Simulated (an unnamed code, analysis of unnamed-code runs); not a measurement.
# Migration in MgIn2S4 (Fd-3m): V_S hop (3.6 Å), charge +2, part 4 of 4

Wanted: path and barrier of a jump of S in MgIn2S4 (Fd-3m) at charge +2. The case: V_S hop (3.6 Å), in a cell of 112 host atoms with 1 S taken out.

unnamed code; plane-wave PAW DFT, PBEsol; nudged elastic band between two relaxed defect structures at fixed charge in a uniform background.

So far, barrier forward (eV): step 4 (nudged elastic band, charge +2) 1.52.

### 5. Single point at the top of the path, PBEsol

A single point at the top of the band gives the levels near the gap and the populations there.

This step: plane-wave PAW DFT, PBEsol; single point of a defect supercell on a structure of the PBEsol path.

Input file qp2_c112k1s.top.probe/input.yaml:

```yaml
crystal:
  lattice:
    - [0.0, 10.75817517, 10.75817517]
    - [10.75817517, 0.0, 10.75817517]
    - [10.75817517, 10.75817517, 0.0]
  atoms:
    - { symbol: Mg, position: [0.25189502, 0.24835669, 0.24837274] }
    - { symbol: Mg, position: [0.36038812, 0.35450943, 0.35450469] }
[... 19 atom lines left out ...]
    - { symbol: S, position: [0.44579347, 0.17803337, 0.68945935] }
    - { symbol: S, position: [0.44292401, 0.44185434, 0.67269567] }
[... 12 atom lines left out ...]
    - { symbol: S, position: [0.44571358, 0.68947277, 0.17801927] }
[... 4 atom lines left out ...]
    - { symbol: S, position: [0.44294524, 0.67267914, 0.44182718] }
[... 5 atom lines left out ...]
    - { symbol: In, position: [0.30454766, 0.57409182, 0.57409847] }
[... 8 atom lines left out ...]
    - { symbol: Mg, position: [0.73737486, 0.26283917, 0.26284241] }
[... 5 atom lines left out ...]
    - { symbol: S, position: [0.60442439, 0.39514809, 0.39505626] }
[... 4 atom lines left out ...]
    - { symbol: S, position: [0.69259561, 0.45838115, 0.15679195] }
    - { symbol: S, position: [0.69258766, 0.15679909, 0.45838945] }
[... 5 atom lines left out ...]
    - { symbol: In, position: [0.56140482, 0.29341055, 0.58393992] }
[... 12 atom lines left out ...]
    - { symbol: In, position: [0.56138568, 0.58407578, 0.29331169] }
[... 12 atom lines left out ...]
    - { symbol: In, position: [0.54725732, 0.57424676, 0.57425187] }
[... 10 atom lines left out ...]
    - { symbol: S, position: [0.9429841, 0.67835429, 0.9389478] }
total_charge: 2
basis:
  ecutwfc: 420
  xc_grid: 2
hamiltonian:
  xc: pbesol
kpoints:
  mp_grid: { grid: [1, 1, 1], shift: [0.25, 0.25, 0.25] }
scf:
  occupations: { method: fixed }
  max_iter: 100
output:
  forces: true
  eigenvalues: true
  eigenstates: { localisation: true }
  populations: true
  write_density: true
  write_potential: true
  volumetric_format: npy
  elf: true
checkpoint:
  write: "../qp2_c112k1s.top.probe.run"
  compress: false
  write_wavefunctions: false
  write_every: 100000
```

Launch:

```console
> dft run input.yaml --threads 32 --pin off --max-ram 84787MiB --backend cuda --events-out ev --progress --plain --runs-dir out --max-vram 78GiB
```

Numbers of over 12 decimals in the logs are rounded to 6 here.

Log:

```text
[...]
Crystal: 111 atoms, lattice volume = 2490.267 Å³
Basis set: ecut = 420 eV, 48767 PW (Γ), exchange–correlation on 216×216×216 points (8 copies of the dense FFT grid, shifted against one another)
Bands: 587, of which v1, the nominal top of the filled ones, is band 476 counted from 1 (475 counted from 0)
Symmetry: 1 space group operations
[...]
k-points: 1
[...]
SCF iter   1: F=—  HF=-263258.656957 eV  |F-HF|=—  |Δ(HF+E_count)|=         —  Δρ=4.76e-3  dr2=1.26e0  ethr=1.77e-3  ⟨swp⟩=5.0  Hψ=1803  notcnv=0  defer=108
[...]
SCF iter   9: F=-263258.293404 eV  HF=-263258.293404 eV  |F-HF|=3.96e-8  |Δ(HF+E_count)|=   3.88e-7  Δρ=7.52e-7  dr2=3.58e-8  ethr=1.05e-11  ⟨swp⟩=23.0  Hψ=5615  notcnv=0
SCF 1 converged in 9 iterations: F = -263258.293404 eV  dr2 = 3.58e-8
[...]
SCF converged after 9 iterations
[...]
--- Löwdin populations: 111 sites ---
  site symbol       q [e]
     0     Mg      8.5742
     1     Mg      8.5429
  [... 20 atoms left out ...]
    22      S      6.4478
  [... 17 atoms left out ...]
    40      S      6.4477
  [... 5 atoms left out ...]
    46     In     12.4899
  [... 8 atoms left out ...]
    55     Mg      8.5486
  [... 5 atoms left out ...]
    61      S      6.4116
  [... 4 atoms left out ...]
    66      S      6.4902
    67      S      6.4903
  [... 5 atoms left out ...]
    73     In     12.5371
  [... 12 atoms left out ...]
    86     In     12.5370
  [... 12 atoms left out ...]
    99     In     12.4902
  [... 11 atoms left out ...]
  spilling = 0.004329 (of n_electrons = 952.000000)
```

It took 4.1 s on 1 × NVIDIA GB200 with 32 threads of Arm Neoverse V2, shared host; peak memory 2.3 GiB; 34 s of CPU time.

Numbers from this step:

```
free energy : -263258.2934 eV
```

States next to the filling edge at the first k-point, on the run's own zero (eigenstates.tsv). The participation number counts the atoms that a state is spread over, of 111; bands count from 0.

| spin | band | energy (eV) | occupation | participation | largest share on | share |
| --- | --- | --- | --- | --- | --- | --- |
| both | 470 | 5.741 | 2.00 | 35.9 | S8 | 0.07 |
| both | 471 | 5.775 | 2.00 | 16.1 | S48 | 0.11 |
| both | 472 | 5.779 | 2.00 | 28.6 | S62 | 0.09 |
| both | 473 | 5.784 | 2.00 | 28.4 | S63 | 0.07 |
| both | 474 | 5.798 | 2.00 | 18.0 | S63 | 0.13 |
| both | 475 | 6.027 | 2.00 | 8.6 | S67 | 0.22 |
| both | 476 | 7.653 | 0.00 | 70.9 | In100 | 0.04 |
| both | 477 | 7.694 | 0.00 | 87.7 | In47 | 0.03 |
| both | 478 | 7.827 | 0.00 | 76.9 | In73 | 0.03 |
| both | 479 | 7.893 | 0.00 | 89.0 | S62 | 0.02 |
| both | 480 | 8.338 | 0.00 | 19.6 | In100 | 0.12 |

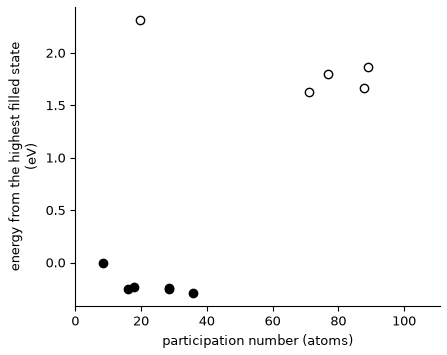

States next to the filling edge at the first k-point: energy against spread. Filled marks are occupied, open marks empty.

Under PBEsol at one point at (¼, ¼, ¼), the highest filled state is spread over 9 of 111 atoms, and the lowest empty one, 1.63 eV above it, is spread over 71 of 111 atoms.

Löwdin populations of the atoms near the centre, and their excess over far atoms of the same element, which can also hold differences between inequivalent host sites (the log counts sites from 0):

| atom | distance from the centre (Å) | electrons | excess |
| --- | --- | --- | --- |
| S62 | 0.99 | 6.412 | -0.104 |
| In74 | 2.21 | 12.537 | 0.010 |
| In87 | 2.21 | 12.537 | 0.010 |
| S41 | 3.05 | 6.448 | -0.068 |
| S23 | 3.05 | 6.448 | -0.068 |
| In47 | 3.40 | 12.490 | -0.038 |
| In100 | 3.41 | 12.490 | -0.037 |
| S68 | 3.68 | 6.490 | -0.025 |

The distance between the highest filled and the lowest empty level goes from 1.70 eV at the start to 1.63 eV at the top.

### 6. What came out

* barrier forward: 1.52 eV
* barrier backward: 1.52 eV
* end less start: 0.00 eV
* hop length: 3.39 Å
* band iterations, as the log counts them: 11

What this shows: The top of the band lies 1.52 eV above the start and 1.52 eV above the end, which are alike in energy and neighbours. With an assumed prefactor of 1e13 per second it gives one hop a second along this one path at about 590 K; whether such hops link up through the crystal wasn't checked. The order of the top as a saddle was not checked for all atoms, so a bent path could be lower. No image-charge correction is applied; it largely cancels along a path if the charge stays localised alike. Limits: one k-point off the zone centre stands for the whole zone; spin–orbit coupling, which can matter with heavy atoms, is left out.

[Logs are printed without paths, hosts, clocks, repeated set-up lines and the standing remarks that a program may print on its own settings, such as how far it seeks lower states.]

[Hosts, paths, dates, database ids (printed as entryN), source tags and the programs' standing remarks are cut or masked in the printed files.]
